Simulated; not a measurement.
## Heat carried by phonons in NaF (Villiaumite, Fm-3m)

Aim: the lattice thermal conductivity of NaF (Villiaumite) against temperature, and which phonons carry it.

Experimental results on record:
- thermal conductivity 18.4 W/m/K near room temperature (given in “Combining the AFLOW GIBBS and Elastic Libraries to efficiently and robustly screen thermo-mechanical properties of solids”, 2017, arXiv:1611.05714)
- thermal conductivity 16.5 W/m/K near room temperature (given in “Predicting the lattice thermal conductivity of solids by solving the Boltzmann transport equation: AFLOW - AAPL an automated, accurate and efficient framework”, 2017, arXiv:1611.05481)

Method: DFT LDA, scalar-relativistic, plane waves, PAW; PAW set soft_1.

## Step 1: The starting structure

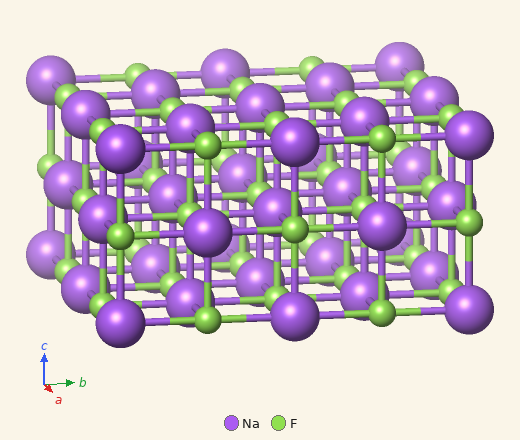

Start, viewed slightly off an axis; sodium purple, fluorine green. 2×2×1 cells are drawn. This picture shows the conventional cell, with its axes. Some periodic images of atoms are drawn too.

As a file:

```cif
data_structure
_symmetry_space_group_name_H-M 'Fm-3m'
_symmetry_Int_Tables_number 225
_cell_length_a 4.6400
_cell_length_b 4.6400
_cell_length_c 4.6400
_cell_angle_alpha 90.000
_cell_angle_beta 90.000
_cell_angle_gamma 90.000
_cell_volume 99.90
loop_
_atom_site_label
_atom_site_type_symbol
_atom_site_symmetry_multiplicity
_atom_site_Wyckoff_symbol
_atom_site_fract_x
_atom_site_fract_y
_atom_site_fract_z
_atom_site_occupancy
Na1 Na 4 a 0.00000 0.00000 0.00000 1
F1 F 4 b 0.50000 0.00000 0.00000 1
```

## Step 2: Probe on a coarse mesh

Before spending time, one coarse run tells the gap and the pressure of the starting cell.

Input file input.yaml:

```yaml
crystal:
  lattice:
    - [0.0, 2.32, 2.32]
    - [2.32, 0.0, 2.32]
    - [2.32, 2.32, 0.0]
  atoms:
    - { symbol: Na, position: [0.0, 0.0, 0.0] }
    - { symbol: F, position: [0.5, 0.5, 0.5] }
kpoints:
  mp_grid: { grid: [6, 6, 6] }
hamiltonian:
  xc: lda
  pseudopotentials: { kind: paw, paw: { folder: soft_1 }, xc_functional: pbe }
scf:
  occupations: { method: gaussian, width: 0.1 }
  lower_state_search: "off"
output:
  forces: true
  stress: true
  eigenvalues: true
```

On the command line:

```bash
$ dft run input.yaml --threads 18 --pin off --max-ram 92160MiB --backend cuda --events-out ev --progress --plain --runs-dir out
```

Numbers of over 12 decimals in the logs are rounded to 6 here.

Log:

```text
Engine: dft, aarch64-unknown-linux-gnu
Pseudopotentials: kind: paw
Pseudopotential: Na, paw, valence charge 9, recommended cutoff 420 eV (normal), soft_1/Na.paw
Pseudopotential: F, paw, valence charge 7, recommended cutoff 420 eV (normal), soft_1/F.paw
Functional definition: SPW92
  exchange = slater_x
  correlation = pw_c
device memory: the entry about to start is reckoned to put 0.6 GiB on a device that reports 182.5 GiB free
GPU FFT provider: cuFFT
GPU libraries: cuBLAS 13.8.1, cuFFT 12.4.0, cuSOLVER 12.3.2
GPU matrix products: emulated (plane waves: as basis.precision tells), large ones in fixed point in workspaces of 1.00 GiB
Crystal: 2 atoms, lattice volume = 24.974 Å³
Basis set: ecut = 420 eV, 531 PW (Γ)
Bands: 12, of which v1, the nominal top of the filled ones, is band 8 counted from 1 (7 counted from 0)
Symmetry: 48 space group operations
Space group: Fm-3m (ITA 225), of the structure as read, at distance tolerance 2.9e-5 Å
k-points: 16 of 216
Non-local potential: Na, projectors of the file, l = 0: 3, l = 1: 2, l = 2: 1
Non-local potential: F, projectors of the file, l = 0: 2, l = 1: 2, l = 2: 1
PAW form: soft (Blöchl's): semilocal exchange-correlation on the pseudo side does not see the compensation charge
PAW frozen core: Na, regenerated for the run's functional, and the local potential with it (the file was generated under x = pbe(κ = 0.804, μ = 0.219515), c = pbe(β = 0.066725))
PAW frozen core: F, regenerated for the run's functional, and the local potential with it (the file was generated under x = pbe(κ = 0.804, μ = 0.219515), c = pbe(β = 0.066725))
PAW one-centre angular grid: Na, 110 points (default); XC on 64 Gauss nodes
PAW one-centre angular grid: F, 110 points (default); XC on 64 Gauss nodes
Initial density: superposition of atomic densities (chi_scale 0.1, normalization cell, long waves kept (reshape's long-wave potential 0.00 eV rms))
Initial wavefunctions: pseudopotential atomic-orbital guess
GPU buffer pool allocated for 13824 grid points (all kernels)
GPU transforms: local potential and band sums: pruned to the plane-wave sphere, on 24×24×24
Functional: x = slater, c = lda
SCF iter   1: F=—  HF=-2265.917866 eV  |F-HF|=—  |Δ(HF+E_count)|=         —  Δρ=2.18e-1  dr2=8.56e0  ethr=3.10e-3  ⟨swp⟩=5.5  Hψ=1139  notcnv=0
preconditioner: auto → none  [insulator: Δε(μ)=2.730 eV  Ē_g=17.224 eV  σ=0.100 eV  W_gap=1.00  n_scr=8 (ndim 8)  ℏωp=21.0 eV  f_vac=0.000  D(μ)=0.00/eV (n_scr^D=0)  ε∞_Penn≈2.5]
SCF iter   2: F=—  HF=-2263.300480 eV  |F-HF|=—  |Δ(HF+E_count)|=    2.62e0  Δρ=4.99e-2  dr2=6.88e-1  ethr=3.10e-3  ⟨swp⟩=3.1  Hψ=577  notcnv=0
SCF iter   3: F=—  HF=-2263.076071 eV  |F-HF|=—  |Δ(HF+E_count)|=   2.24e-1  Δρ=1.07e-2  dr2=2.86e-2  ethr=3.10e-3  ⟨swp⟩=2.5  Hψ=327  notcnv=0
SCF iter   4: F=—  HF=-2263.063115 eV  |F-HF|=—  |Δ(HF+E_count)|=   1.30e-2  Δρ=7.57e-4  dr2=6.84e-5  ethr=1.79e-4  ⟨swp⟩=2.0  Hψ=512  notcnv=0
SCF iter   5: F=—  HF=-2263.063167 eV  |F-HF|=—  |Δ(HF+E_count)|=   5.15e-5  Δρ=2.12e-4  dr2=4.38e-6  ethr=4.28e-7  ⟨swp⟩=2.0  Hψ=316  notcnv=0
SCF iter   6: F=—  HF=-2263.063166 eV  |F-HF|=—  |Δ(HF+E_count)|=   1.17e-6  Δρ=5.31e-5  dr2=4.43e-7  ethr=2.73e-8  ⟨swp⟩=2.0  Hψ=318  notcnv=0
SCF iter   7: F=-2263.063166 eV  HF=-2263.063166 eV  |F-HF|=9.89e-9  |Δ(HF+E_count)|=   4.49e-8  Δρ=1.05e-5  dr2=1.99e-8  ethr=6.25e-10  ⟨swp⟩=5.6  Hψ=928  notcnv=0
SCF 1 converged in 7 iterations: F = -2263.063166 eV  dr2 = 1.99e-8
  greatest PAW one-centre occupation: 0.999 electrons in one spin orbital (limit 2), on the Na atom at site 0 (counted from 0), in its partial waves of l = 0
SCF converged after 7 iterations
Free energy (F): -2263.063166 eV
Harris-Foulkes:  -2263.063166 eV  (|F-HF|=9.89e-9)
Internal energy: -2263.063166 eV  (E = F + TS)
E sigma→0 (E₀):  -2263.063166 eV
Fermi energy:    3.422015 eV
--- Per-component energies (eV) ---
  E_band       = -239.573301
  E_kinetic    = 310.552447
  E_local      = -1850.926132  (includes V_loc(G=0)·N_el)
  E_nonlocal   = 368.354815
  E_hartree    = 625.245267
  E_xc         = -112.367452
  E_vxc        = -145.783482  (∫ρ·V_xc dr)
  E_paw        = -466.266128  (= ΣΔE_a)
  E_vpaw       = -172.257626  (= ΣTr[D̂ρ^β])
  E_aug_tail   = 0.000777  (compensation charges beyond the density's cutoff)
  E_ewald      = -1137.910901
  E_core_change = 0.254142  (= ΣΔE_core)
  E_smearing   = -0.000000  (= −TS)
  E_closure    = -0.000000  (closes the sum)
  Σ components = -2263.063166   (vs F -2263.063166, Δ=0.00e0)
--- Forces (eV/Å), atoms counted from 1 ---
  atom   1  Na    -0.00000000    -0.00000000     0.00000000
  atom   2  F      0.00000000     0.00000000     0.00000000
  max |Σ_I F_I| component: 5.17e-26 eV/Å
--- Stress (GPa, compression-positive) ---
       -4.479297      -0.000000       0.000000
       -0.000000      -4.479297      -0.000000
        0.000000      -0.000000      -4.479297
  P = ⅓ Tr σ = -4.4793 GPa (-44.793 kbar)
--- Band table (eV; the first three rows and the last of 16) ---
  k-point 0: bands = [... 4 lower, -18.3151, 0.4440, 0.4440, 0.4440, 6.3982, 18.9699, 18.9699, 18.9699]
  k-point 1: bands = [... 4 lower, -17.8885, -0.0625, 0.3778, 0.3778, 7.3323, 16.4904, 19.3691, 19.3691]
  k-point 2: bands = [... 4 lower, -17.5393, -0.8610, 0.2478, 0.2478, 9.3019, 14.0002, 19.9914, 19.9914]
  k-point 15: bands = [... 4 lower, -17.7696, -0.6749, -0.2260, -0.1021, 13.2026, 13.2630, 14.6439, 17.7591]
```

Elapsed: 1.2 s, on 1 × NVIDIA GB200 with 18 threads of Arm Neoverse V2, shared host; peak memory 0.98 GiB.

In the SCF lines HF is the Harris–Foulkes energy and dr2 the Hartree energy of the density residual, in eV; the loop may stop once dr2 is under the threshold and the program's other checks hold. Hψ counts applications of the Hamiltonian.

A gap read on the k-mesh alone can miss the band edges.

Numbers from this step:

* pressure: -4.479 GPa
* gap on the k-mesh: 5.954 eV
* volume per atom: 12.49 Å³/atom

The start is under -4.5 GPa at this level and looks like an insulator or semiconductor on this mesh.

## Step 3: Relaxation

Phonons are second derivatives about a minimum, so cell and atoms are relaxed first, inside the symmetry of the start.

input.yaml, the sections that differ from step 2:

```yaml
kpoints:
  mp_grid: { grid: [8, 8, 8] }
scf:
  occupations: { method: gaussian, width: 0.02 }
  lower_state_search: "off"
relax:
  adjacent_minimum: "off"
  f_tol: 0.005
  max_steps: 80
  cell: { stress_tol: 0.05 }
# crystal, hamiltonian, output: as in step 2
```

Log:

```text
[...]
Crystal: 2 atoms, lattice volume = 24.974 Å³
Basis set: ecut = 420 eV, 531 PW (Γ)
Bands: 12, of which v1, the nominal top of the filled ones, is band 8 counted from 1 (7 counted from 0)
Symmetry: 48 space group operations
[...]
k-points: 29 of 512
[...]
SCF iter   1: F=—  HF=-2265.917674 eV  |F-HF|=—  |Δ(HF+E_count)|=         —  Δρ=2.18e-1  dr2=8.56e0  ethr=3.10e-3  ⟨swp⟩=6.0  Hψ=2080  notcnv=0
[...]
SCF iter   2: F=—  HF=-2263.301055 eV  |F-HF|=—  |Δ(HF+E_count)|=    2.62e0  Δρ=4.99e-2  dr2=6.87e-1  ethr=3.10e-3  ⟨swp⟩=3.1  Hψ=1048  notcnv=0
[...]
SCF iter   7: F=-2263.063003 eV  HF=-2263.063003 eV  |F-HF|=4.22e-9  |Δ(HF+E_count)|=   2.45e-7  Δρ=9.02e-6  dr2=1.76e-8  ethr=6.25e-10  ⟨swp⟩=5.8  Hψ=1694  notcnv=0
SCF 1 converged in 7 iterations: F = -2263.063003 eV  dr2 = 1.76e-8
[...]
relax step   1: F+E_penalty+E_count = -2263.06300250 eV  Δ(F+E_penalty+E_count) = +0.000e0 eV  max|allowed force component| = 2.693e-26 eV/Å  Δτ_max = 0.0000 Å  P = -4.481 GPa  Ω = 24.974 Å³  (7 SCF iters, dr2 threshold 1.00e-7 eV, accepted)
[...]
Crystal: 2 atoms, lattice volume = 24.172 Å³
Basis set: ecut = 420 eV, 459 PW (Γ)
[...]
iter 1 solved again at ethr=1.43e-5 eV; its pass at ethr=3.10e-3 eV (dr2=2.30e-3 eV) is discarded
[...]
SCF iter   2: F=—  HF=-2263.084043 eV  |F-HF|=—  |Δ(HF+E_count)|=   8.51e-4  Δρ=2.28e-3  dr2=5.05e-4  ethr=1.43e-5  ⟨swp⟩=2.0  Hψ=641  notcnv=0
[...]
SCF iter   5: F=-2263.083921 eV  HF=-2263.083921 eV  |F-HF|=6.09e-9  |Δ(HF+E_count)|=   1.57e-6  Δρ=2.82e-5  dr2=1.08e-7  ethr=1.25e-9  ⟨swp⟩=4.3  Hψ=2104  notcnv=0
SCF 2 converged in 5 iterations: F = -2263.083921 eV  dr2 = 1.08e-7
relax step   2: F+E_penalty+E_count = -2263.08392099 eV  Δ(F+E_penalty+E_count) = -2.092e-2 eV  max|allowed force component| = 6.204e-25 eV/Å  Δτ_max = 0.0000 Å  P = -2.941 GPa  Ω = 24.172 Å³  energy of the carried Pulay correction = +2.234e-3 eV  (5 SCF iters, dr2 threshold 2.00e-7 eV, accepted)
[...]
Crystal: 2 atoms, lattice volume = 22.775 Å³
[...]
SCF 3 converged in 6 iterations: F = -2263.099601 eV  dr2 = 3.18e-9
relax step   3: F+E_penalty+E_count = -2263.09960143 eV  Δ(F+E_penalty+E_count) = -1.568e-2 eV  max|allowed force component| = 9.478e-26 eV/Å  Δτ_max = 0.0000 Å  P = +0.449 GPa  Ω = 22.775 Å³  energy of the carried Pulay correction = +6.303e-3 eV  (6 SCF iters, dr2 threshold 2.00e-7 eV, accepted)
[...]
relax step   4: F+E_penalty+E_count = -2263.09930072 eV  Δ(F+E_penalty+E_count) = +3.007e-4 eV  max|allowed force component| = 1.664e-25 eV/Å  Δτ_max = 0.0000 Å  P = -0.037 GPa  Ω = 22.951 Å³  energy of the carried Pulay correction = +5.777e-3 eV  (5 SCF iters, dr2 threshold 2.00e-7 eV, accepted)
[...]
relax step   5: F+E_penalty+E_count = -2263.09603533 eV  Δ(F+E_penalty+E_count) = +3.265e-3 eV  max|allowed force component| = 4.207e-28 eV/Å  Δτ_max = 0.0000 Å  P = -0.364 GPa  Ω = 22.951 Å³  stress off target by 3.64e-1 GPa  SCF on the basis re-selected at this cell (its energy is not comparable with the rows above)  (6 SCF iters)
[...]
relax step   6: F+E_penalty+E_count = -2263.09655111 eV  Δ(F+E_penalty+E_count) = -5.158e-4 eV  max|allowed force component| = 3.339e-26 eV/Å  Δτ_max = 0.0000 Å  P = +0.004 GPa  Ω = 22.819 Å³  energy of the carried Pulay correction = +3.669e-4 eV  (5 SCF iters, dr2 threshold 2.00e-7 eV, accepted)
[...]
SCF iter   1: F=—  HF=-2263.096067 eV  |F-HF|=—  |Δ(HF+E_count)|=         —  Δρ=5.78e-5  dr2=1.15e-7  ethr=4.01e-7  ⟨swp⟩=3.0  Hψ=2985  notcnv=0
[...]
SCF iter   2: F=—  HF=-2263.096129 eV  |F-HF|=—  |Δ(HF+E_count)|=   6.25e-5  Δρ=2.53e-5  dr2=4.38e-8  ethr=7.16e-10  ⟨swp⟩=2.1  Hψ=563  notcnv=0
[...]
SCF iter   5: F=-2263.096129 eV  HF=-2263.096129 eV  |F-HF|=1.50e-11  |Δ(HF+E_count)|=  3.64e-12  Δρ=4.98e-7  dr2=1.45e-11  ethr=1.00e-12  ⟨swp⟩=5.0  Hψ=1371  notcnv=0
SCF 7 converged in 5 iterations: F = -2263.096129 eV  dr2 = 1.45e-11
relax step   7: F+E_penalty+E_count = -2263.09612913 eV  Δ(F+E_penalty+E_count) = +4.220e-4 eV  max|allowed force component| = 1.515e-28 eV/Å  Δτ_max = 0.0000 Å  P = -0.016 GPa  Ω = 22.819 Å³  stress off target by 1.60e-2 GPa  SCF on the basis re-selected at this cell (its energy is not comparable with the rows above)  (5 SCF iters)
basis re-selected at this cell: Δ(F+E_penalty+E_count) = +4.220e-4 eV, ΔP = -0.020 GPa vs the last step (what re-selecting the basis moved, of the pressure what is left beyond the Pulay correction that the steps carried, after the strain that the cell walked since its last selection, with what the two solves' SCF thresholds leave and, on support functions, any second-order correction that the steps lacked; it is no m [...]
SCF converged after 5 iterations
Free energy (F): -2263.096129 eV
[...]
Internal energy: -2263.096129 eV  (E = F + TS)
E sigma→0 (E₀):  -2263.096129 eV
Fermi energy:    4.369728 eV
[...]
--- Stress (GPa, compression-positive) ---
       -0.016004      -0.000000      -0.000000
       -0.000000      -0.016004      -0.000000
       -0.000000      -0.000000      -0.016004
  P = ⅓ Tr σ = -0.0160 GPa (-0.160 kbar)
--- Band table (eV; the first three rows and the last of 29) ---
  k-point 0: bands = [... 4 lower, -17.4005, 1.1411, 1.1411, 1.1411, 7.5983, 20.2903, 20.2903, 20.2903]
  k-point 1: bands = [... 4 lower, -17.1538, 0.7947, 1.0945, 1.0945, 8.1843, 18.5053, 20.5666, 20.5666]
  k-point 2: bands = [... 4 lower, -16.8181, 0.0944, 0.9828, 0.9828, 9.5641, 16.4211, 21.2062, 21.2062]
  k-point 28: bands = [... 4 lower, -16.8603, 0.1325, 0.1325, 0.4676, 14.5200, 14.5200, 16.9624, 18.6943]
--- Relaxed structure (5 steps of the walk, 5 accepted, 2 SCFs on fresh bases) ---
  F+E_penalty+E_count = -2263.09612913 eV   max|allowed force component| = 1.515e-28 eV/Å   (the final SCF, on the basis selected at the relaxed cell)
  cell:  # Å, volume = 22.8186 Å³
    - [0, 2.251229, 2.251229]
    - [2.251229, 0, 2.251229]
    - [2.251229, 2.251229, 0]
  atoms:
    - { symbol: Na, position: [0, 0, 0] }
    - { symbol: F, position: [0.5, 0.5, 0.5] }
```

It took 3.5 s on 1 × NVIDIA GB200 with 18 threads; peak memory 1 GiB.

Relaxation path:

| step | energy less that of the first step (eV) | largest force component (eV/Å) | pressure (GPa) | volume (Å³) |
| --- | --- | --- | --- | --- |
| 1 | 0.0000 | 0.0000 | -4.48 | 24.97 |
| 2 | -0.0209 | 0.0000 | -2.94 | 24.17 |
| 3 | -0.0366 | 0.0000 | 0.45 | 22.77 |
| 4 | -0.0363 | 0.0000 | -0.04 | 22.95 |
| 5 | -0.0330 | 0.0000 | -0.36 | 22.95 |
| 6 | -0.0335 | 0.0000 | 0.00 | 22.82 |
| 7* | -0.0331 | 0.0000 | -0.02 | 22.82 |

Relaxation steps marked * repeat the geometry before them on a plane-wave basis chosen anew for their cell, so energy and pressure can jump there. The log counts 2 steps on a newly chosen plane-wave basis, not all of them marked here; energy and pressure can jump at such steps.

Forces are held to the 48 operations that the run works with; a distortion that breaks them can't arise in this run.

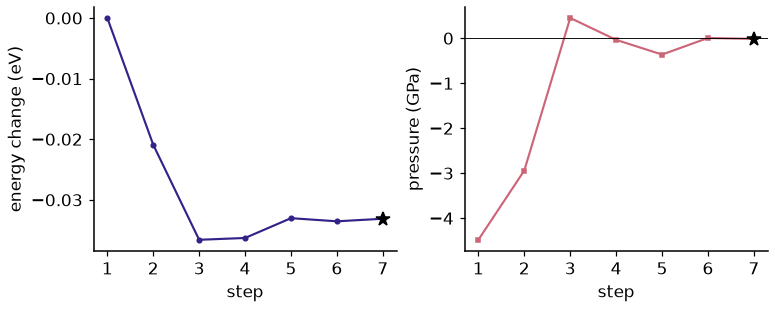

Energy and pressure along the relaxation. Stars mark steps on a basis chosen anew.

| conventional cell, symmetrised | before | after | change |
| --- | --- | --- | --- |
| a (Å) | 4.640 | 4.502 | -3.0 % |
| b (Å) | 4.640 | 4.502 | -3.0 % |
| c (Å) | 4.640 | 4.502 | -3.0 % |
| volume (Å³/atom) | 12.49 | 11.41 | -8.6 % |

Final coordinates:

```xyz
2
Lattice="0.0000 2.2512 2.2512 2.2512 0.0000 2.2512 2.2512 2.2512 0.0000" Properties=species:S:1:pos:R:3 pbc="T T T"
Na    0.0000    0.0000    0.0000
F     2.2512    2.2512    2.2512
```

This step gave:

```
pressure          : -0.01600 GPa
gap on the k-mesh : 6.457 eV
volume per atom   : 11.41 Å³/atom
```

The relaxation ends with a pressure of -0.02 GPa.

## Step 4: A second relaxation

The relaxation is run once more from where the first one ended, as the script does after a large change of volume or of the gap, with mesh and occupations reviewed.

input.yaml, the sections that differ from step 3:

```yaml
crystal:
  lattice:
    - [0.0, 2.2512294486, 2.2512294486]
    - [2.2512294486, 0.0, 2.2512294486]
    - [2.2512294486, 2.2512294486, 0.0]
  atoms:
    - { symbol: Na, position: [0.0, 0.0, 0.0] }
    - { symbol: F, position: [0.5, 0.5, 0.5] }
kpoints:
  mp_grid: { grid: [10, 10, 10] }
# hamiltonian, scf, output, relax: as in step 3
```

Log:

```text
[...]
GPU FFT provider: cuFFT
GPU libraries: cuBLAS 13.8.1, cuFFT 12.4.0, cuSOLVER 12.3.2
[...]
Crystal: 2 atoms, lattice volume = 22.819 Å³
Basis set: ecut = 420 eV, 459 PW (Γ)
Bands: 12, of which v1, the nominal top of the filled ones, is band 8 counted from 1 (7 counted from 0)
Symmetry: 48 space group operations
[...]
k-points: 47 of 1000
[...]
k-point 46: bands = [... 4 lower, -16.8914, -0.0169, 0.2901, 0.4872, 14.4649, 14.5625, 16.6646, 19.0740]
--- Relaxed structure (1 steps of the walk, 1 accepted, 1 SCFs on fresh bases) ---
[...]
cell:  # Å, volume = 22.8186 Å³
    - [0.0, 2.2512294486, 2.2512294486]
    - [2.2512294486, 0.0, 2.2512294486]
    - [2.2512294486, 2.2512294486, 0.0]
  atoms:
    - { symbol: Na, position: [0.0, 0.0, 0.0] }
    - { symbol: F, position: [0.5, 0.5, 0.5] }
[key lines of the parts left out:]
SCF converged after 4 iterations
Free energy (F): -2263.096102 eV
Fermi energy:    4.369719 eV
P = ⅓ Tr σ = -0.0162 GPa (-0.162 kbar)
```

The job ended after 1.8 s (1 × NVIDIA GB200 with 18 threads; peak memory 1 GiB; 3.2 s of CPU time).

Little changed from the start: no atom moved by 0.005 Å and no cell edge by 0.1 %.

Numbers from this step:

| Quantity | Value |
| --- | --- |
| pressure | -0.01620 GPa |

## Step 5: Relaxing to small residual forces and stress

The relaxation is repeated with tighter thresholds on force and stress, since phonons are sensitive to what is left; a change of mesh or smearing in the input moves the cell too.

input.yaml, the sections that differ from step 4:

```yaml
kpoints:
  mp_grid: { grid: [12, 12, 12] }
scf:
  occupations: { method: fixed }
  lower_state_search: "off"
relax:
  adjacent_minimum: "off"
  f_tol: 0.001
  max_steps: 60
  cell: { stress_tol: 0.01 }
# crystal, hamiltonian, output: as in step 4
```

Log:

```text
[...]
Crystal: 2 atoms, lattice volume = 22.819 Å³
Basis set: ecut = 420 eV, 459 PW (Γ)
Bands: 12, of which v1, the nominal top of the filled ones, is band 8 counted from 1 (7 counted from 0)
Symmetry: 48 space group operations
[...]
k-points: 72 of 1728
[...]
k-point 71: bands = [... 4 lower, -16.8577, 0.1344, 0.1344, 0.4694, 14.5238, 14.5238, 16.9675, 18.6996]
--- Relaxed structure (3 steps of the walk, 3 accepted, 1 SCFs on fresh bases) ---
[...]
cell:  # Å, volume = 22.8127 Å³
    - [0, 2.251035, 2.251035]
    - [2.251035, 0, 2.251035]
    - [2.251035, 2.251035, 0]
  atoms:
    - { symbol: Na, position: [0, 0, 0] }
    - { symbol: F, position: [0.500000, 0.500000, 0.500000] }
[key lines of the parts left out:]
SCF converged after 6 iterations
Free energy (F): -2263.096133 eV
Fermi energy:    1.143255 eV
P = ⅓ Tr σ = -0.0001 GPa (-0.001 kbar)
```

The job ended after 2.5 s (1 × NVIDIA GB200 with 18 threads; peak memory 0.97 GiB).

Little changed from the start: no atom moved by 0.005 Å and no cell edge by 0.1 %.

Numbers from this step:

| Item | Value |
| --- | --- |
| pressure | -9.35e-5 GPa |
| gap on the k-mesh | 6.459 eV |

The residual pressure is -9.3e-5 GPa, small enough for phonons.

(Part 1 of 2 ends here.)

[Logs are printed without paths, hosts, clocks, repeated set-up lines and the standing remarks that a program may print on its own settings, such as how far it seeks lower states.]

[Hosts, paths, dates, database ids (printed as entryN), source tags and the programs' standing remarks are cut or masked in the printed files.]

[A step with changed settings may run another functional than the one named; its input shows which.]
